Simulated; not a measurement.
## KF (Carobbiite, Fm-3m): heat capacity C_V against temperature, fitted and tested on a withheld row

System: KF (Carobbiite, Fm-3m), 1 K and 1 F in the cell. Cell as run: a = 3.650, b = 3.650, c = 3.650 Å, angles 60.0, 60.0, 60.0°, 2 atoms. From the study “Lattice dynamics of KF (Carobbiite, Fm-3m)”.

Method: DFT LDA, scalar-relativistic, plane waves, PAW; PAW set soft_1. Settings shared by all rows: cutoff 420 eV, 8×8×8 k-mesh, 4×4×4 q-mesh, fixed occupations, PAW set soft 1. Without the field, the optical modes at Γ form one degenerate level at 211 cm⁻¹. With the macroscopic field of the longitudinal modes the top of the zone-centre spectrum lies at 339 cm⁻¹, against 211 cm⁻¹ without it. These are harmonic frequencies at zero temperature: anharmonic shifts, linewidths and thermal expansion are left out.

Harmonic thermodynamic functions per atom, from the density of states. Interpolated from a 4×4×4 q mesh.

Results; the value marked ? is withheld:

| temperature (K) | heat capacity C_V (J/mol-atom/K) |
| --- | --- |
| 0 | 0.00 |
| 50 | 5.68 |
| 100 | 14.92 |
| 200 | 21.58 |
| 300 | 23.35 |
| 400 | 24.02 |
| 500 | ? |
| 600 | 24.53 |
| 700 | 24.64 |
| 800 | 24.71 |
| 900 | 24.76 |
| 1000 | 24.79 |

Choose a law, fit it, and give the withheld heat capacity C_V (temperature = 500 K).

**Law.** At high temperature the harmonic heat capacity approaches 3R as C_V = 3R (1 − Θ²/20T² + b/T⁴), a parabola in 1/T², with Θ the second-moment Debye temperature. Only rows above 0.85 × 3R are used. In symbols, C_V = c0 + c1 w + c2 w², w = 10⁴/T², with heat capacity C_V in J/mol-atom/K.

**Fit.** Least squares on 8 rows gives c0 = 24.9435, c1 = -15.1009 and c2 = 6.5928.

| temperature (K) | w | computed | fit | computed − fit |
| --- | --- | --- | --- | --- |
| 200 | 0.25 | 21.58 | 21.580 | 0.000 |
| 300 | 0.11111 | 23.35 | 23.347 | 0.003 |
| 400 | 0.0625 | 24.02 | 24.025 | -0.005 |
| 600 | 0.027778 | 24.53 | 24.529 | 0.001 |
| 700 | 0.020408 | 24.64 | 24.638 | 0.002 |
| 800 | 0.015625 | 24.71 | 24.709 | 0.001 |
| 900 | 0.012346 | 24.76 | 24.758 | 0.002 |
| 1000 | 0.01 | 24.79 | 24.793 | -0.003 |

The intercept, 24.94, stands against 3R = 24.94 J/(mol K). From the linear term, Θ = √(−20 × 10⁴ c1 / c0) = 348 K.

**Prediction.** At temperature = 500 K, w = 0.04, so the law predicts 24.350 J/mol-atom/K. The computed value is 24.35 J/mol-atom/K, within one unit of its last digit of the prediction. The row lies between fitted rows, so this is an interpolation. The miss is of the size of the rounding of the printed values.

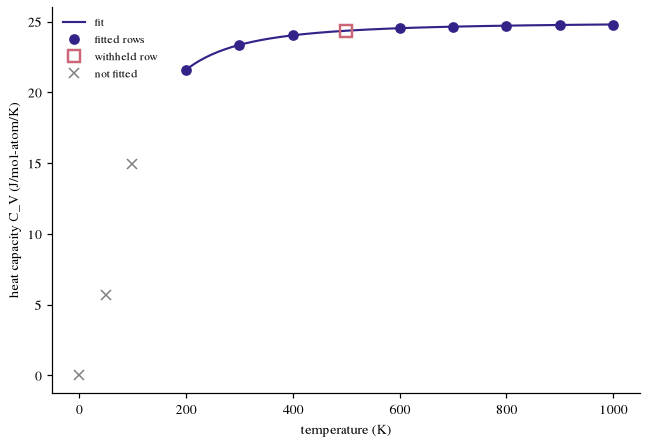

The rows, the fitted law and the withheld row.

Cost of the run (DFPT phonons, LDA, KF, 2 atoms, k-mesh 8×8×8, cutoff 420 eV, q-mesh 4×4×4): 47 s of wall time on 4 threads of Intel Xeon Platinum 8488C (Sapphire Rapids), shared host.

[Hosts, paths, dates, database ids (printed as entryN), source tags and the programs' standing remarks are cut or masked in the printed files.]
